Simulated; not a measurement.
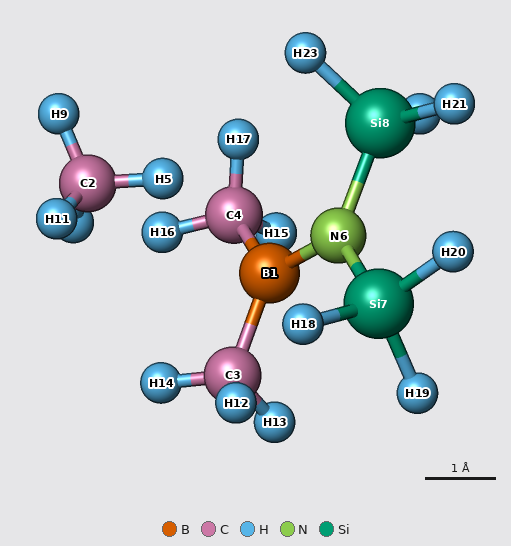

Fig. 1: The input geometry (ball-and-stick view, seen at a tilt; atoms are numbered from 1 in the order of the input). Bond lengths as drawn: B–C 1.58 Å, B–N 1.44 Å, C–H 1.09 to 1.10 Å, H–Si 1.48 to 1.49 Å and N–Si 1.75 Å.

## Single-point calculation of C₃H₁₆BNSi₂

C₃H₁₆BNSi₂, computed with RKS PBE0-D4/def2-TZVPP.

The geometry is the product side of a reaction. The reaction was set up to form B1–N6 and C2–H5 and to break B1–C2 and H5–N6 (atoms counted from 1 in the order of the input); sticks are drawn by distance alone. The geometry comes from this level: PBE0-D4/def2-TZVP.

## Input file
```yaml
crystal:
  periodic: [false, false, false]
  atoms:
    - {symbol: B, position_ang: [-0.909015, -0.024701, -0.258147]}
    - {symbol: C, position_ang: [1.745748, -2.155820, 0.805733]}
    - {symbol: C, position_ang: [-1.052220, -0.821898, -1.612994]}
    - {symbol: C, position_ang: [-1.795789, -0.458592, 0.973516]}
    - {symbol: H, position_ang: [1.757810, -1.077788, 0.649183]}
    - {symbol: N, position_ang: [-0.047559, 1.121947, -0.171556]}
    - {symbol: Si, position_ang: [0.877421, 1.602502, -1.575697]}
    - {symbol: Si, position_ang: [0.041605, 2.010847, 1.331796]}
    - {symbol: H, position_ang: [1.983739, -2.374201, 1.846329]}
    - {symbol: H, position_ang: [0.755980, -2.546892, 0.571060]}
    - {symbol: H, position_ang: [2.483674, -2.625280, 0.155933]}
    - {symbol: H, position_ang: [-0.191919, -0.769023, -2.285817]}
    - {symbol: H, position_ang: [-1.907104, -0.415300, -2.169562]}
    - {symbol: H, position_ang: [-1.275750, -1.877214, -1.439865]}
    - {symbol: H, position_ang: [-2.783000, 0.012639, 0.877214]}
    - {symbol: H, position_ang: [-1.972781, -1.536634, 0.984915]}
    - {symbol: H, position_ang: [-1.411526, -0.173096, 1.956590]}
    - {symbol: H, position_ang: [1.868237, 0.559116, -1.949344]}
    - {symbol: H, position_ang: [-0.008126, 1.851855, -2.741948]}
    - {symbol: H, position_ang: [1.606835, 2.853451, -1.251441]}
    - {symbol: H, position_ang: [0.922499, 3.187769, 1.129432]}
    - {symbol: H, position_ang: [-1.301169, 2.483709, 1.755920]}
    - {symbol: H, position_ang: [0.612409, 1.172602, 2.418753]}
basis:
  gaussian: {orbitals: def2-TZVPP}
hamiltonian: {xc: pbe0, dispersion: d4}
output: {orbitals: {seedname: orbitals}}
```

Run as:
```bash
dft run in.yaml --threads 4 --pin off --events-out ev --progress --plain --max-ram 66560MiB --backend cuda --devices 0, --max-vram 37GiB
```

## Output
```
Functional definition: PBE0
  name "PBE0"
  cite "Adamo & Barone, J. Chem. Phys. 110, 6158 (1999) doi:10.1063/1.478522"
  cite "Perdew, Burke & Ernzerhof, Phys. Rev. Lett. 77, 3865 (1996) doi:10.1103/PhysRevLett.77.3865"
  parent pbe
  parameter a = 0.25
  parameter kappa = 0.804
  parameter beta = 0.06672455060314922
  exchange = (1 - a)*pbe_x(kappa = kappa, mu = beta*pi^2/3) + a*exact_x
  correlation = pbe_c(beta = beta)
2390 factors; their error is unknown
mean field evaluation 1: about -21267.2127 eV, gradient 9.2e1 eV
mean field evaluation 2: about -21253.1899 eV, gradient 1.1e2 eV
mean field evaluation 4: about -21284.9227 eV, gradient 6.6e0 eV
mean field evaluation 8: about -21285.0237 eV, gradient 3.9e-1 eV
mean field evaluation 16: about -21285.0424 eV, gradient 1.8e-4 eV
mean field -21285.04242133 eV, -782.2108814641 hartree, gradient 4.0e-5 eV, S^2 0.000000; 0 other end points of the search recorded, 0 dependent functions left out
reference -21285.04246787 eV, -782.2108831741 hartree; 37, 37 occupied and 426, 426 virtual orbitals, 2390 factors
Total energy: -21285.55134519 eV, -782.2295840708 hartree
```

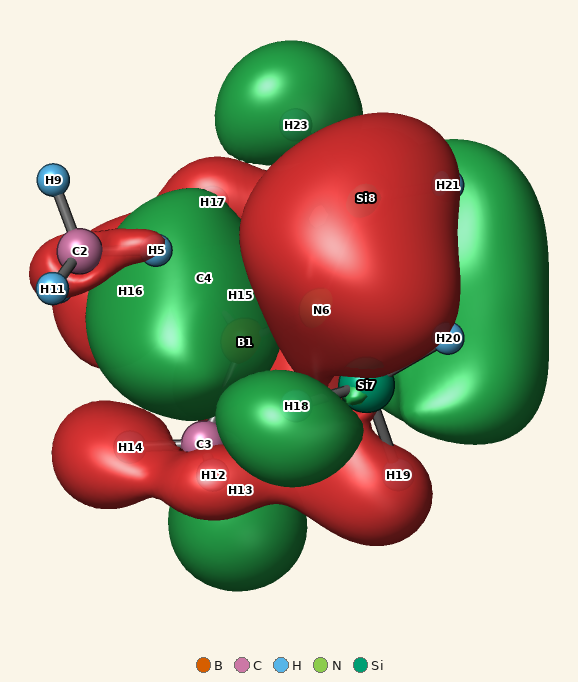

Fig. 2: One frontier orbital at ±0.04 Å⁻³ᐟ² (green and red are the two phases), seen at a tilt. The LUMO, at −0.07 eV. By Hirshfeld shares it lies mainly on B1 (30 %), Si7 (10 %), Si8 (10 %) and N6 (10 %).

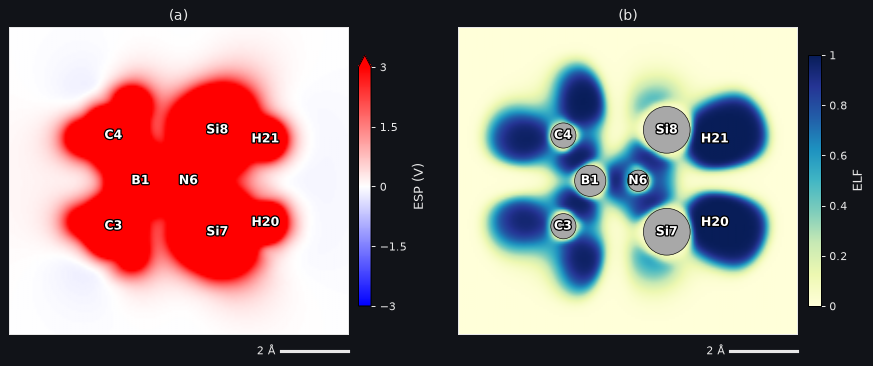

Fig. 3: (a) electrostatic potential; (b) ELF on the plane of atoms C3, B1 and N6. Grey discs, where drawn, cover atomic cores. Atoms in the plane: B, C, N, Si and H. B–N (1.44 Å): the ELF peaks at about 0.90 between the atoms (a shared but strongly polarised pair). C–B (1.58 Å): the ELF peaks at about 0.95 between the atoms (a shared electron pair). Si–H (1.48 Å): the ELF climbs to about 1 towards the hydrogen, as it does in any bond to H. The potential has no marked negative region in this plane.

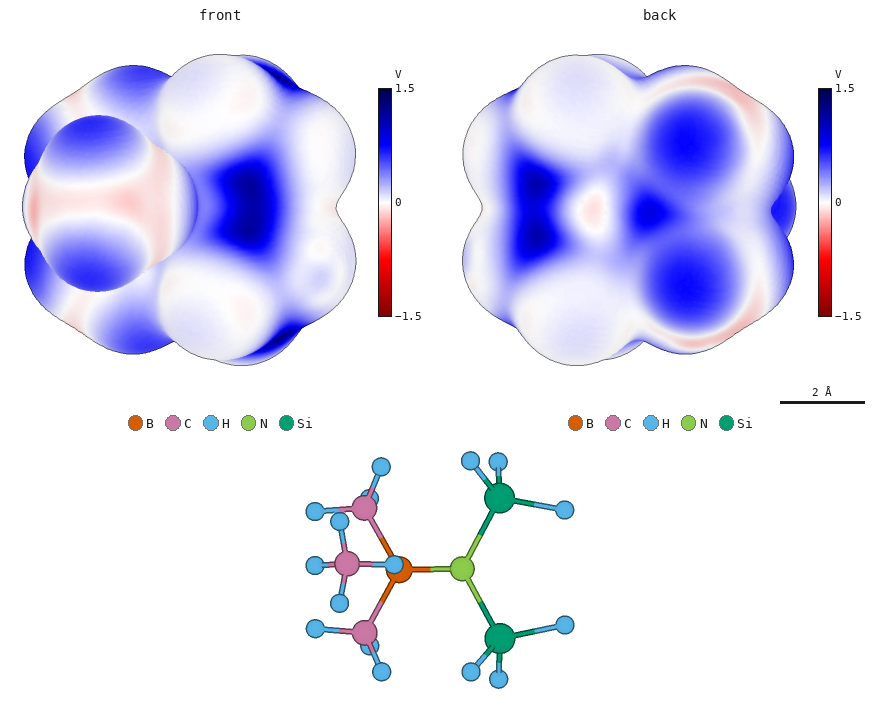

Fig. 4: The molecular electrostatic potential painted on the density surface at 0.002 e/bohr³, seen at a tilt and from behind; the colour scale runs from red (negative) to blue (positive). The bare structure is drawn below in the same view.

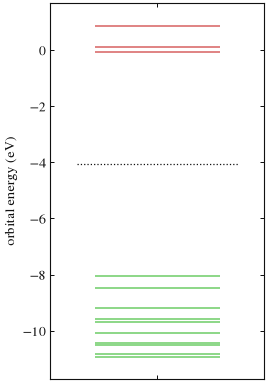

Fig. 5: Orbital energies near the frontier; the dotted line parts filled from empty levels, and levels within 0.02 eV of each other stand side by side. Highest filled −8.04 eV, lowest empty −0.07 eV, 7.97 eV apart.

## Key numbers

```csv
quantity,value
outcome,converged
total energy,−21285.5513 eV
mean-field energy,−21285.0425 eV
dispersion energy,−0.5089 eV
SCF solution under orbital rotations,stable
HOMO,−8.04 eV
LUMO,−0.07 eV
hardware,"4 CPU threads and a GPU, shared host"
wall time,4 s (CPU time 4.1 s)
peak memory,1.2 GiB
```

Hardware used: one NVIDIA H100 GPU, with 4 threads of AMD EPYC 7R13. The machine and GPU were shared with other jobs. The program was a development build.
